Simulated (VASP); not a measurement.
# Band structure of TlBiS₂

TlBiS₂, trigonal, space group R3̄m (No. 166), with a = 4.104 Å and c = 21.872 Å. These bands were taken from a TB-mBJ calculation by VASP (a plane-wave cutoff of 350 eV and 6 × 6 × 6 k-points). Dots are the computed points. Zero is the top of the valence band.

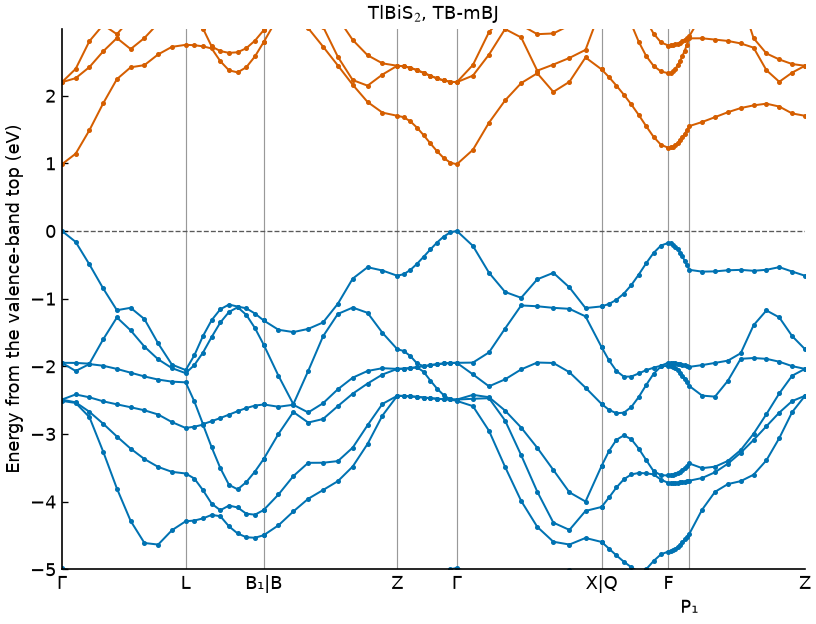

**Where on the path does the valence band peak?** At Γ.

**Where does the lowest empty state lie?** At Γ.

**Is the gap on this path direct, and how large is it?** Direct, 0.99 eV.

Spin–orbit coupling is left out; with Bi and Tl in the crystal it would split and shift some of these bands, gaps included.

Measured cost: 4.1 min on 8 MPI ranks of Intel Xeon Platinum 8259CL at 2.50GHz (Skylake/Cascade Lake), shared host (VASP, SCF and bands, TB-mBJ, TlBiS2, 4 atoms, k-mesh 6×6×6, cutoff 350 eV).
